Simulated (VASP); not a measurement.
## GaN: NMR shieldings

Aim: NMR shielding tensors and field gradients of GaN. The cell is of the zinc-blende type, one of the forms listed for this formula. The start is a computed cell from the Materials Project.

Main program and level: VASP 6.6.1; PBE; plane waves and PAW (Ga_d, N), in the first sound run; inputs show where later runs differ.

## 1. The starting structure

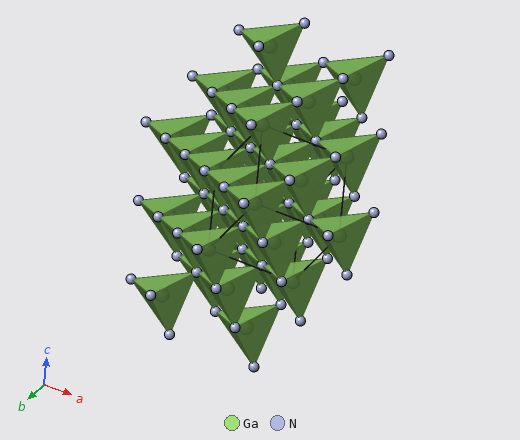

Start, viewed from a free direction; gallium green, nitrogen light blue. 1×2×2 cells are drawn. This picture shows the conventional cell, with its axes. Some periodic images of atoms are drawn too.

## 2. Ground state

Linear response needs an insulator, so the gap is checked first.

File INCAR:

```
SYSTEM = GaN
PREC = Accurate
ENCUT = 520
EDIFF = 1E-07
NELM = 100
ISMEAR = 0
SIGMA = 0.01
LREAL = .FALSE.
ALGO = Normal
GGA = PE
NBANDS = 15
LORBIT = 11
LWAVE = .FALSE.
LCHARG = .FALSE.
KPAR = 2
```

File POSCAR:

```
GaN
1.0
    0.0000000000      2.2535006075      2.2535006075
    2.2535006075      0.0000000000      2.2535006075
    2.2535006075      2.2535006075      0.0000000000
Ga N
1 1
Direct
    0.0000000000      0.0000000000      0.0000000000
    0.2500000000      0.2500000000      0.2500000000
```

File KPOINTS:

```
Automatic mesh
0
Gamma
9 9 9
0 0 0
```

PAW data sets: Ga_d and N (PBE family, release 64).

Run with:

```
$ mpirun -np 2 vasp_std
```

Output:

```text
[banner, memory and clock lines left out]
running    2 mpi-ranks, on    1 nodes
 distrk:  each k-point on    1 cores,    2 groups
 distr:  one band on    1 cores,    1 groups

 POSCAR found type information on POSCAR GaN
 POSCAR found :  2 types and       2 ions
 LDA part: xc-table for (Slater+PW92), standard interpolation
 POSCAR, INCAR and KPOINTS ok, starting setup
 FFT: planning ... GRIDC
 FFT: planning ... GRID_SOFT
 FFT: planning ... GRID
 WAVECAR not read
 entering main loop
       N       E                     dE             d eps       ncg     rms          rms(c)
DAV:   1     0.831945347312E+02    0.83195E+02   -0.92919E+03  1162   0.212E+03
DAV:   2    -0.814802461249E+01   -0.91343E+02   -0.85509E+02  1148   0.339E+02
DAV:   3    -0.140679763171E+02   -0.59200E+01   -0.58929E+01  1225   0.746E+01
DAV:   4    -0.141427698450E+02   -0.74794E-01   -0.74784E-01  1288   0.898E+00
DAV:   5    -0.141437705819E+02   -0.10007E-02   -0.10007E-02  1239   0.953E-01    0.772E+00
DAV:   6    -0.121377719297E+02    0.20060E+01   -0.51660E+00  1575   0.423E+01    0.268E+00
DAV:   7    -0.121473630312E+02   -0.95911E-02   -0.32292E-01  1127   0.697E+00    0.177E+00
DAV:   8    -0.121435131829E+02    0.38498E-02   -0.59114E-02  1155   0.349E+00    0.795E-01
DAV:   9    -0.121391704487E+02    0.43427E-02   -0.15776E-02  1608   0.296E+00    0.198E-01
DAV:  10    -0.121395078353E+02   -0.33739E-03   -0.16061E-03  1244   0.597E-01    0.993E-02
DAV:  11    -0.121394216431E+02    0.86192E-04   -0.28455E-04  1539   0.272E-01    0.775E-03
DAV:  12    -0.121394274078E+02   -0.57647E-05   -0.28701E-05  1204   0.574E-02    0.915E-03
DAV:  13    -0.121394272140E+02    0.19387E-06   -0.94788E-07  1408   0.110E-02    0.243E-03
DAV:  14    -0.121394271526E+02    0.61350E-07   -0.40497E-08   847   0.229E-03
   1 F= -.12139427E+02 E0= -.12139427E+02  d E =-.180359E-14
```

Run time: 6.6 s. Hardware: 2 MPI ranks of AMD EPYC 7R43, shared host; peak memory 0.21 GiB; 12 s of CPU time.

The logs omit lines about the potential files and the build; timing stands in the text.

From OUTCAR (step 2):

```text
ion  position               nearest neighbor table
   1  0.000  0.000  0.000-   2 1.95   2 1.95   2 1.95   2 1.95
   2  0.250  0.250  0.250-   1 1.95   1 1.95   1 1.95   1 1.95

  LATTYP: Found a face centered cubic cell.
 ALAT       =     4.5070012150

 Subroutine GETGRP returns: Found 24 space group operations
 (whereof 24 operations were pure point group operations)

The static configuration has the point symmetry T_d .

 Found     35 irreducible k-points:

   k-points           NKPTS =     35   k-points in BZ     NKDIM =     35   number of bands    NBANDS=     15

   dimension x,y,z NGX =    24 NGY =   24 NGZ =   24
   dimension x,y,z NGXF=    48 NGYF=   48 NGZF=   48

   ENCUT  =  520.0 eV  38.22 Ry    6.18 a.u.   5.93  5.93  5.93*2*pi/ulx,y,z

   NELECT =      18.0000    total number of electrons

 k-points in reciprocal lattice and weights: Automatic mesh
   0.00000000  0.00000000  0.00000000       0.001
   0.11111111  0.00000000  0.00000000       0.011
   0.22222222  0.00000000  0.00000000       0.011
   0.33333333  0.00000000  0.00000000       0.011
   0.44444444  0.00000000  0.00000000       0.011
   0.11111111  0.11111111  0.00000000       0.008
   0.22222222  0.11111111  0.00000000       0.033
   0.33333333  0.11111111  0.00000000       0.033
   0.44444444  0.11111111  0.00000000       0.033
[...]
-0.33333333  0.44444444  0.11111111       0.033
  -0.33333333  0.44444444  0.22222222       0.033

 average (electrostatic) potential at core
       1 -63.5201       2 -62.0801

 E-fermi :   5.3285

 k-point     1 :       0.0000    0.0000    0.0000
  band No.  band energies     occupation
    ...
      5      -7.8435      2.00000
      6      -7.8435      2.00000
      7       5.2802      2.00000
      8       5.2802      2.00000
      9       5.2802      2.00000
     10       7.0033      0.00000
     11      15.5763      0.00000
     12      15.5764      0.00000
     13      15.5764      0.00000
     14      22.8852      0.00000
    ...

 k-point     2 :       0.1111    0.0000    0.0000
  band No.  band energies     occupation
    ...
      5      -7.8449      2.00000
      6      -7.8449      2.00000
      7       3.9939      2.00000
      8       5.1503      2.00000
      9       5.1503      2.00000
     10       7.9915      0.00000
     11      14.9888      0.00000
     12      15.7721      0.00000
     13      15.7721      0.00000
     14      22.6949      0.00000
    ...

 k-point     3 :       0.2222    0.0000    0.0000
  band No.  band energies     occupation
    ...
      5      -7.8418      2.00000
      6      -7.8418      2.00000
      7       1.9506      2.00000
      8       4.8444      2.00000
      9       4.8444      2.00000
     10       9.1327      0.00000
     11      14.1793      0.00000
     12      16.0296      0.00000
     13      16.0296      0.00000
     14      21.5195      0.00000
    ...

  Total        0.7176020      0.7176020      0.7176020     -0.0000000     -0.0000000     -0.0000000
  in kB       50.2332412     50.2332412     50.2332412     -0.0000000     -0.0000000     -0.0000000
  external PRESSURE =      50.2332412 kB  Pullay stress =       0.0000000 kB

  energy-cutoff  :      520.00
  volume of cell :       22.89
      direct lattice vectors                 reciprocal lattice vectors
     0.000000000  2.253500607  2.253500607    -0.221877020  0.221877020  0.221877020
     2.253500607  0.000000000  2.253500607     0.221877020 -0.221877020  0.221877020
     2.253500607  2.253500607  0.000000000     0.221877020  0.221877020 -0.221877020

 POSITION                                       TOTAL-FORCE (eV/Angst)
 -----------------------------------------------------------------------------------
      0.00000      0.00000      0.00000        -0.000000     -0.000000     -0.000000
      1.12675      1.12675      1.12675         0.000000      0.000000      0.000000
 -----------------------------------------------------------------------------------
    total drift:                                0.000002      0.000002      0.000002

  FREE ENERGIE OF THE ION-ELECTRON SYSTEM (eV)
  ---------------------------------------------------
  free  energy   TOTEN  =       -12.1394271526 eV

  energy  without entropy=      -12.1394271526  energy(sigma->0) =      -12.13942715

 total charge
# of ion       s       p       d       tot
------------------------------------------
    1        0.790   0.899  10.178  11.867
    2        1.225   2.518   0.000   3.743
--------------------------------------------------
tot          2.015   3.417  10.178  15.610

[... 3 further parts left out ...]
```

The gap is read on the k-mesh alone, so it is an upper bound where the band edges lie off the mesh.

Numbers from this step:

```
free energy (TOTEN)            : -12.14 eV
Fermi energy                   : 5.329 eV
pressure                       : 5.023 GPa
gap on the k-mesh              : 1.723 eV
least direct gap on the k-mesh : 1.723 eV
```

The cell has a gap of 1.72 eV on this mesh and a pressure of +5.0 GPa, which holds the misfit of the given cell and coordinates with this functional, and any error of cutoff, mesh and data sets. Spin-orbit coupling is left out, which can shift or reorder these edges.

[end of part 1 of 5]

[Lines on the potential files, build, host, timing and source positions are cut from VASP's logs without a mark.]

[Logs are printed without paths, hosts, clocks, repeated set-up lines and the standing remarks that a program may print on its own settings, such as how far it seeks lower states.]

[Hosts, paths, dates, database ids (printed as entryN), source tags and the programs' standing remarks are cut or masked in the printed files.]
